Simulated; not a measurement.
# The band structure of SrHfO₃

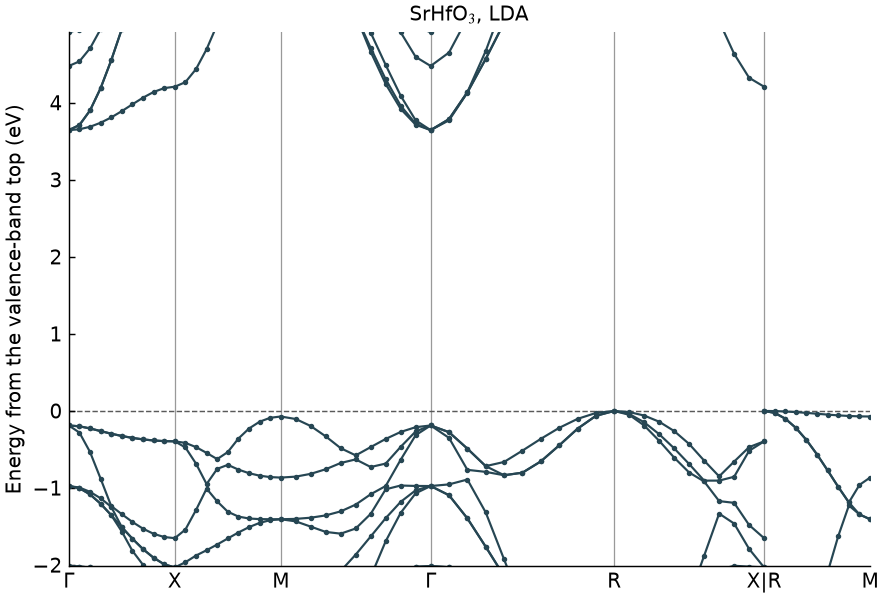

SrHfO₃ (space group Pm3̄m, No. 221), a = 4.114 Å. The plot shows bands computed with LDA (a plane-wave cutoff of 420 eV and 6 × 6 × 6 k-points). Dots are the computed points. Zero is the top of the valence band.

On the lines shown, the highest filled state is at R, the lowest empty one at Γ. That makes an indirect gap of 3.64 eV. Vertical transitions start at 3.83 eV, at Γ. Gaps from LDA tend to fall short of measured ones, often by a third or more. Spin–orbit coupling is left out; with Hf in the crystal it would split and shift some of these bands, gaps included.

```
point  highest filled (eV)  lowest empty (eV)  difference (eV)
    Γ                −0.19               3.64             3.83
    X                −0.39               4.21             4.60
    M                −0.07               6.44             6.51
    R                 0.00               6.17             6.17
```

Some of these levels lie outside the frame of the plot.

Cost of the run (SCF and bands, LDA, SrHfO3, 5 atoms, k-mesh 6×6×6, cutoff 420 eV): 3.7 s of wall time on 1 × NVIDIA H100 80GB HBM3 (shared by up to 6 runs) with 3 threads of AMD EPYC 7R13 (Zen 3), shared host.
